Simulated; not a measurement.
**C₃H₃F₃: a spread of methods and bases**

How do the results and run time of C₃H₃F₃ respond when the settings are drawn wide?

Program: an electronic-structure code, Gaussian basis. Level of theory: the settings change from run to run. These are calculated values, not measurements.

## (1) The molecule

An earlier PBE0-D4 in a triple-zeta def2 set relaxation fixed the geometry.

SMILES `C=C(F)C(F)F`, 9 atoms, charge 0, spin multiplicity 1.

Atoms are counted from 1 here; the program's logs count them from 0.

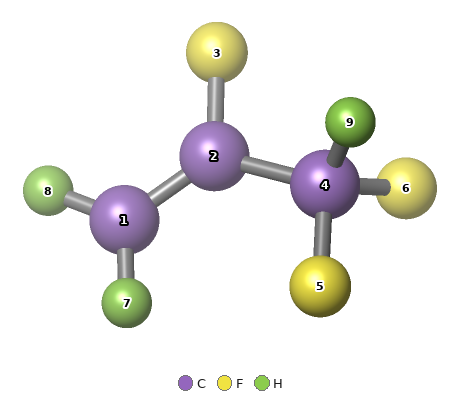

The geometry (carbon purple, fluorine yellow, hydrogen green); atoms are numbered from 1 in the order of the file.

Coordinates:

```mol
C3H3F3
  3D, bonds by distance, orders not assigned

  9  8  0  0  0  0  0  0  0  0999 V2000
   -0.0731   -1.3841    0.3261 C   0  0
    0.3375   -0.1362    0.4014 C   0  0
    1.2254    0.2735    1.3127 F   0  0
   -0.0711    1.0014   -0.4836 C   0  0
   -0.9035    0.5687   -1.4526 F   0  0
   -0.7262    1.9386    0.2451 F   0  0
   -0.7888   -1.6635   -0.4326 H   0  0
    0.2945   -2.1312    1.0165 H   0  0
    0.7937    1.4867   -0.9502 H   0  0
  1  2  8  0
  2  3  8  0
  2  4  8  0
  4  5  8  0
  4  6  8  0
  1  7  8  0
  1  8  8  0
  4  9  8  0
M  END
```

## (2) B2PLYP/def2-SVPD

This run has charge +1, multiplicity 2, atoms shaken by 0.03 Å, density fitting with def2-universal-jkfit, relativity set to scalar.

The input, in.yaml:

```yaml
crystal:
  periodic: [false, false, false]
  atoms:
    - {symbol: C, position_ang: [-0.049572, -1.384404, 0.304467]}
    - {symbol: C, position_ang: [0.366303, -0.202675, 0.402273]}
    - {symbol: F, position_ang: [1.197469, 0.300893, 1.333168]}
    - {symbol: C, position_ang: [-0.111159, 0.972032, -0.469791]}
    - {symbol: F, position_ang: [-0.913516, 0.521489, -1.481697]}
    - {symbol: F, position_ang: [-0.734910, 1.951448, 0.257679]}
    - {symbol: H, position_ang: [-0.807549, -1.691830, -0.439863]}
    - {symbol: H, position_ang: [0.252916, -2.121685, 1.021258]}
    - {symbol: H, position_ang: [0.800296, 1.461769, -0.935017]}
basis:
  gaussian: {orbitals: def2-SVPD, fitting: {mean_field: def2-universal-jkfit}}
total_charge: 1
magnetization: {spin_polarized: true, initial_magnetization: 1}
hamiltonian: {xc: {name: B2PLYP}, pseudopotentials: {relativity: scalar}}
output: {forces: true}
```

On the command line:

```sh
$ dft run in.yaml --threads 4 --pin off --events-out ev --progress --plain --max-ram 10444MiB
```

What it wrote:

```text
Functional definition: B2PLYP
  name "B2PLYP"
  cite "Grimme, J. Chem. Phys. 124, 034108 (2006) doi:10.1063/1.2148954"
  cite "Becke, Phys. Rev. A 38, 3098 (1988) doi:10.1103/PhysRevA.38.3098"
  cite "Lee, Yang & Parr, Phys. Rev. B 37, 785 (1988) doi:10.1103/PhysRevB.37.785"
  parameter a = 0.53
  parameter c = 0.27
  exchange = (1 - a)*b88_x + a*exact_x
  correlation = (1 - c)*lyp_c + c*(mp2_os + mp2_ss)
510 factors; integrals over basis functions are off by at most 2.5e-1 eV
mean field evaluation 1: about -11275.1034 eV, gradient 4.0e1 eV
mean field evaluation 2: about -11275.1029 eV, gradient 4.0e1 eV
mean field evaluation 4: about -11280.2308 eV, gradient 4.7e0 eV
mean field evaluation 8: about -11280.3595 eV, gradient 1.9e-1 eV
mean field evaluation 16: about -11280.3623 eV, gradient 8.6e-4 eV
mean field -11280.36228176 eV, -414.5456677506 hartree, gradient 5.3e-6 eV, S^2 0.753940; 0 other end points of the search recorded, 0 dependent functions left out
6 core orbitals not correlated: weight in the atoms' cores, before any rotation towards them, 1.000 or more for the frozen orbitals, at most 0.000 for the correlated occupied ones
reference -11280.36244909 eV, -414.5456738996 hartree; 18, 17 occupied and 129, 130 virtual orbitals, 510 factors
second order -31.41824841 eV of doubles, -0.00000000 eV of singles
the calculation of the forces begins
Total energy: -11288.84537616 eV, -414.8574157195 hartree
Relativity: scalar
Atom 0 at    -0.049572    -1.384404     0.304467 Å, force    -3.158736    -9.409083    -0.470050 eV/Å
Atom 1 at     0.366303    -0.202675     0.402273 Å, force     3.353949    12.243791     1.499367 eV/Å
Atom 2 at     1.197469     0.300893     1.333168 Å, force    -1.377549    -2.013250    -1.567004 eV/Å
Atom 3 at    -0.111159     0.972032    -0.469791 Å, force     0.196653     1.420408    -1.120460 eV/Å
Atom 4 at    -0.913516     0.521489    -1.481697 Å, force     0.469230     0.115692     1.116809 eV/Å
Atom 5 at    -0.734910     1.951448     0.257679 Å, force     0.391929    -1.447455    -0.385711 eV/Å
Atom 6 at    -0.807549    -1.691830    -0.439863 Å, force     0.426801     0.327301     0.065983 eV/Å
Atom 7 at     0.252916    -2.121685     1.021258 Å, force     0.235453    -0.704436     0.547835 eV/Å
Atom 8 at     0.800296     1.461769    -0.935017 Å, force    -0.537729    -0.532967     0.313232 eV/Å
Dipole moment:     0.368851    -1.167693     0.140656 e Å
```

Wall time 9 s (4 threads of Arm Neoverse V1, shared host).

Largest force 12.783 eV/Å, ⟨S²⟩ 0.754.

## (3) PBE0/aug-cc-pVDZ

Set apart from the defaults: unrestricted orbitals, D4 dispersion.

The input, in.yaml:

```yaml
crystal:
  periodic: [false, false, false]
  atoms:
    - {symbol: C, position_ang: [-0.073063, -1.384098, 0.326146]}
    - {symbol: C, position_ang: [0.337545, -0.136217, 0.401419]}
    - {symbol: F, position_ang: [1.225442, 0.273479, 1.312698]}
    - {symbol: C, position_ang: [-0.071083, 1.001365, -0.483591]}
    - {symbol: F, position_ang: [-0.903517, 0.568737, -1.452554]}
    - {symbol: F, position_ang: [-0.726224, 1.938553, 0.245086]}
    - {symbol: H, position_ang: [-0.788828, -1.663514, -0.432648]}
    - {symbol: H, position_ang: [0.294536, -2.131244, 1.016496]}
    - {symbol: H, position_ang: [0.793691, 1.486737, -0.950152]}
basis:
  gaussian: {orbitals: aug-cc-pVDZ}
magnetization: {spin_polarized: true, initial_magnetization: 0}
hamiltonian: {xc: {name: PBE0}, dispersion: d4}
```

The command is unchanged.

What it wrote:

```text
Functional definition: PBE0
  name "PBE0"
  cite "Adamo & Barone, J. Chem. Phys. 110, 6158 (1999) doi:10.1063/1.478522"
  cite "Perdew, Burke & Ernzerhof, Phys. Rev. Lett. 77, 3865 (1996) doi:10.1103/PhysRevLett.77.3865"
  parent pbe
  parameter a = 0.25
  parameter kappa = 0.804
  parameter beta = 0.06672455060314922
  exchange = (1 - a)*pbe_x(kappa = kappa, mu = beta*pi^2/3) + a*exact_x
  correlation = pbe_c(beta = beta)
1434 factors; their error is unknown
mean field evaluation 1: about -11294.5812 eV, gradient 3.4e1 eV
mean field evaluation 2: about -11293.5811 eV, gradient 3.5e1 eV
mean field evaluation 4: about -11299.5429 eV, gradient 1.8e0 eV
mean field evaluation 8: about -11299.5522 eV, gradient 4.1e-2 eV
mean field evaluation 16: about -11299.5972 eV, gradient 1.2e-4 eV
mean field -11299.59724817 eV, -415.2525397281 hartree, gradient 7.8e-6 eV, S^2 0.000000; 0 other end points of the search recorded, 0 dependent functions left out
reference -11299.59729919 eV, -415.2525416030 hartree; 24, 24 occupied and 141, 141 virtual orbitals, 1434 factors
Total energy: -11299.72105721 eV, -415.2570896264 hartree
```

Run time: 3.5 s. Hardware: 4 threads of Arm Neoverse V1, shared host; peak memory 0.53 GiB.

⟨S²⟩ 0.000.

## (4) LC-wPBE/aug-cc-pVDZ

Options: a grid of angular degree 23, finite nuclei.

in.yaml: that of step 3 with these lines changed.

```diff
@@ -13,4 +13,3 @@
 basis:
-  gaussian: {orbitals: aug-cc-pVDZ}
-magnetization: {spin_polarized: true, initial_magnetization: 0}
-hamiltonian: {xc: {name: PBE0}, dispersion: d4}
+  gaussian: {orbitals: aug-cc-pVDZ, final_grid: {core_spheres: 8, valence_spheres: 7, degree: 23}, nuclear_model: gaussian}
+hamiltonian: {xc: {name: LC-wPBE}}
```

Launched as before.

What it wrote:

```text
Functional definition: LC-wPBE
  name "LC-wPBE"
  cite "Vydrov & Scuseria, J. Chem. Phys. 125, 234109 (2006) doi:10.1063/1.2409292"
  cite "Heyd & Scuseria, J. Chem. Phys. 120, 7274 (2004) doi:10.1063/1.1668634"
  cite "Ernzerhof & Perdew, J. Chem. Phys. 109, 3313 (1998) doi:10.1063/1.476928"
  cite "Perdew, Burke & Ernzerhof, Phys. Rev. Lett. 77, 3865 (1996) doi:10.1103/PhysRevLett.77.3865"
  parent pbe
  parameter omega = 0.4/bohr
  exchange = pbe_x_sr(omega) + exact_x_lr(omega)
  correlation = pbe_c
1434 factors; their error is unknown
739 factors; integrals over basis functions are off by at most 6.8e-6 eV
mean field evaluation 1: about -11300.9987 eV, gradient 4.3e1 eV
mean field evaluation 2: about -11302.3257 eV, gradient 3.7e1 eV
mean field evaluation 4: about -11304.5232 eV, gradient 1.6e0 eV
mean field evaluation 8: about -11304.5312 eV, gradient 7.0e-2 eV
mean field evaluation 16: about -11304.4680 eV, gradient 1.2e-4 eV
mean field -11304.46795320 eV, -415.4315348367 hartree, gradient 4.2e-5 eV, S^2 0.000000; 0 other end points of the search recorded, 0 dependent functions left out
reference -11304.46795322 eV, -415.4315348371 hartree; 24, 24 occupied and 141, 141 virtual orbitals, 1434 factors
Total energy: -11304.46795322 eV, -415.4315348371 hartree
```

Wall time 1.4 s (4 threads of Arm Neoverse V1, shared host).

## (5) rPW86-PBE/6-31G

Set apart from the defaults: density fitting with cc-pVTZ-jkfit.

in.yaml: that of step 4 with these lines changed.

```diff
@@ -13,3 +13,3 @@
 basis:
-  gaussian: {orbitals: aug-cc-pVDZ, final_grid: {core_spheres: 8, valence_spheres: 7, degree: 23}, nuclear_model: gaussian}
-hamiltonian: {xc: {name: LC-wPBE}}
+  gaussian: {orbitals: 6-31G, fitting: {mean_field: cc-pVTZ-jkfit}}
+hamiltonian: {xc: {name: rPW86-PBE}}
```

Same command.

What it wrote:

```text
Functional definition: rPW86-PBE
  name "rPW86-PBE"
  cite "Murray, Lee & Langreth, J. Chem. Theory Comput. 5, 2754 (2009) doi:10.1021/ct900365q"
  cite "Perdew, Burke & Ernzerhof, Phys. Rev. Lett. 77, 3865 (1996) doi:10.1103/PhysRevLett.77.3865"
  parent pbe
  exchange = rpw86_x
  correlation = pbe_c
564 factors; integrals over basis functions are off by at most 4.6e-3 eV
mean field evaluation 1: about -11321.2024 eV, gradient 5.0e1 eV
mean field evaluation 2: about -11312.8680 eV, gradient 7.3e1 eV
mean field evaluation 4: about -11326.6520 eV, gradient 3.8e0 eV
mean field evaluation 8: about -11326.6790 eV, gradient 1.4e-1 eV
mean field evaluation 16: about -11326.6790 eV, gradient 7.4e-6 eV
mean field -11326.67901382 eV, -416.2477762592 hartree, gradient 7.4e-6 eV, S^2 0.000000; 0 other end points of the search recorded, 0 dependent functions left out
reference -11326.67907380 eV, -416.2477784632 hartree; 24, 24 occupied and 36, 36 virtual orbitals, 564 factors
Total energy: -11326.67907380 eV, -416.2477784632 hartree
```

Run time: 1.1 s. Hardware: 4 threads of Arm Neoverse V1, shared host.

## (6) r2SCAN0/STO-3G

Options: high accuracy.

in.yaml: that of step 5 with these lines changed.

```diff
@@ -13,3 +13,4 @@
 basis:
-  gaussian: {orbitals: 6-31G, fitting: {mean_field: cc-pVTZ-jkfit}}
-hamiltonian: {xc: {name: rPW86-PBE}}
+  gaussian: {orbitals: STO-3G}
+hamiltonian: {xc: {name: r2SCAN0}}
+accuracy: high
```

Launched as before.

What it wrote:

```text
Functional definition: r2SCAN0
  name "r2SCAN0"
  cite "Bursch, Neugebauer, Ehlert & Grimme, J. Chem. Phys. 156, 134105 (2022) doi:10.1063/5.0086040"
  cite "Furness, Kaplan, Ning, Perdew & Sun, J. Phys. Chem. Lett. 11, 8208 (2020) doi:10.1021/acs.jpclett.0c02405"
  cite "Furness, Kaplan, Ning, Perdew & Sun, J. Phys. Chem. Lett. 11, 9248 (2020) doi:10.1021/acs.jpclett.0c03077"
  parent r2scan
  parameter a = 0.25
  parameter k0 = 0.174
  parameter k1 = 0.065
  parameter a1 = 4.9479
  exchange = (1 - a)*r2scan_x(k0 = k0, k1 = k1, a1 = a1) + a*exact_x
  correlation = r2scan_c
702 factors; integrals over basis functions are off by at most 3.9e-8 eV
mean field evaluation 1: about -11145.4969 eV, gradient 2.9e1 eV
mean field evaluation 2: about -11144.8388 eV, gradient 3.4e1 eV
mean field evaluation 4: about -11147.9028 eV, gradient 1.0e0 eV
mean field evaluation 8: about -11147.8815 eV, gradient 6.7e-3 eV
mean field evaluation 16: about -11147.8815 eV, gradient 8.3e-8 eV
mean field -11147.88146582 eV, -409.6770875636 hartree, gradient 8.5e-8 eV, S^2 0.000000; 0 other end points of the search recorded, 0 dependent functions left out
reference -11147.88146610 eV, -409.6770875738 hartree; 24, 24 occupied and 9, 9 virtual orbitals, 702 factors
Total energy: -11147.88146610 eV, -409.6770875738 hartree
```

Run time: 1.9 s. Hardware: 4 threads of Arm Neoverse V1, shared host.

## (7) RPA/6-31G

Set apart from the defaults: atoms shaken by 0.03 Å.

The input, in.yaml:

```yaml
crystal:
  periodic: [false, false, false]
  atoms:
    - {symbol: C, position_ang: [-0.034943, -1.419439, 0.336269]}
    - {symbol: C, position_ang: [0.351488, -0.155057, 0.363147]}
    - {symbol: F, position_ang: [1.207907, 0.315035, 1.291514]}
    - {symbol: C, position_ang: [-0.035542, 0.995772, -0.517588]}
    - {symbol: F, position_ang: [-0.897564, 0.539900, -1.503635]}
    - {symbol: F, position_ang: [-0.688085, 1.954997, 0.261887]}
    - {symbol: H, position_ang: [-0.756177, -1.644779, -0.467252]}
    - {symbol: H, position_ang: [0.238621, -2.096092, 0.978084]}
    - {symbol: H, position_ang: [0.776880, 1.502543, -0.939895]}
basis:
  gaussian: {orbitals: 6-31G}
hamiltonian: {xc: {name: PBE0}}
correlation: {method: rpa}
```

Same command.

What it wrote:

```text
Functional definition: PBE0
  name "PBE0"
  cite "Adamo & Barone, J. Chem. Phys. 110, 6158 (1999) doi:10.1063/1.478522"
  cite "Perdew, Burke & Ernzerhof, Phys. Rev. Lett. 77, 3865 (1996) doi:10.1103/PhysRevLett.77.3865"
  parent pbe
  parameter a = 0.25
  parameter kappa = 0.804
  parameter beta = 0.06672455060314922
  exchange = (1 - a)*pbe_x(kappa = kappa, mu = beta*pi^2/3) + a*exact_x
  correlation = pbe_c(beta = beta)
703 factors; integrals over basis functions are off by at most 2.4e-4 eV
mean field evaluation 1: about -11290.9311 eV, gradient 4.2e1 eV
mean field evaluation 2: about -11291.1599 eV, gradient 4.2e1 eV
mean field evaluation 4: about -11294.6629 eV, gradient 8.5e0 eV
mean field evaluation 8: about -11294.8403 eV, gradient 9.1e-1 eV
mean field evaluation 16: about -11294.8418 eV, gradient 6.8e-5 eV
mean field -11294.84182825 eV, -415.0777812693 hartree, gradient 6.1e-6 eV, S^2 0.000000; 0 other end points of the search recorded, 0 dependent functions left out
6 core orbitals not correlated: weight in the atoms' cores, before any rotation towards them, 1.000 or more for the frozen orbitals, at most 0.000 for the correlated occupied ones
reference -11250.87718864 eV, -413.4621105642 hartree; 18, 18 occupied and 36, 36 virtual orbitals, 703 factors
Total energy: -11273.64616013 eV, -414.2988548330 hartree
```

It took 0.9 s on 4 threads of Arm Neoverse V1, shared host.

(Part 1 of 2 ends here.)
